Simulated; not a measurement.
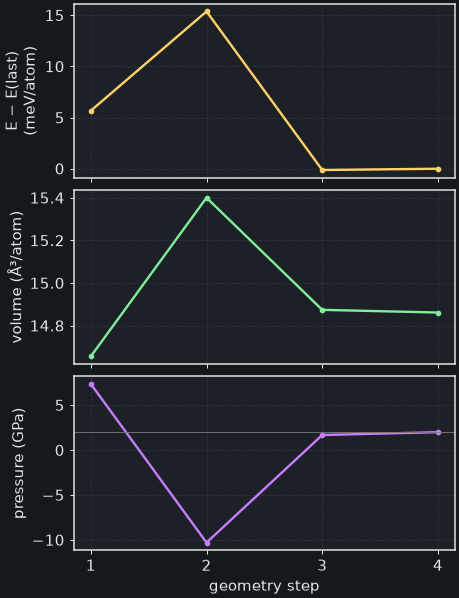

History of a geometry optimisation. Atoms and cell relax. A closing SCF on a freshly chosen basis isn't drawn.

```
crystal:
  lattice:
    - [2.7589629276, 0.0, 0.0]
    - [-1.3794814638, 2.3893319834, 0.0]
    - [0.0, 0.0, 8.893294256]
  atoms:
    - { symbol: Re, position: [0.0, 0.0, 0.0] }
    - { symbol: Re, position: [0.3333333333, 0.6666666667, 0.25] }
    - { symbol: Re, position: [0.0, 0.0, 0.5] }
    - { symbol: Re, position: [0.6666666667, 0.3333333333, 0.75] }
basis:
  ecutwfc: 420
kpoints:
  mp_grid: { grid: [18, 18, 6] }
hamiltonian:
  xc: pbe
scf:
  occupations: { method: tetrahedron }
  convergence: { dr2_threshold: 1.0e-09 }
output:
  forces: true
  eigenvalues: true
  stress: true
relax:
  adjacent_minimum: "off"
  f_tol: 0.008
  max_steps: 50
  cell: { stress_tol: 0.08, p_target: 2.0 }
```

Run as:
```bash
dft run input.yaml --threads 1 --pin off --max-ram 2560MiB --backend cpu --events-out ev --progress --plain --runs-dir out
```

**How did it end, and what did it gain?**

The optimisation met its thresholds at geometry 4, counting the start as the first. The energy fell by about 5.7 meV/atom from the first step to the last. Step 2 went uphill and was rejected by the line search. The target is 2 GPa, so the enthalpy and not the energy is minimised. All forces vanish by symmetry, so only the cell moves.

**What happens to the cell?**

The volume grows from 14.66 to 14.86 Å³ per atom (+1.4 %), overshooting to 15.40 at step 2, as the pressure goes from 7.4 GPa to about 2 GPa.

Run time: the run behind this (4 atoms in its input) needed 29 s (wall time) on one thread of Intel Xeon 6975P-C (Granite Rapids), with a peak memory of 0.55 GiB. The host was shared, so the time is rough. The program was a development build.
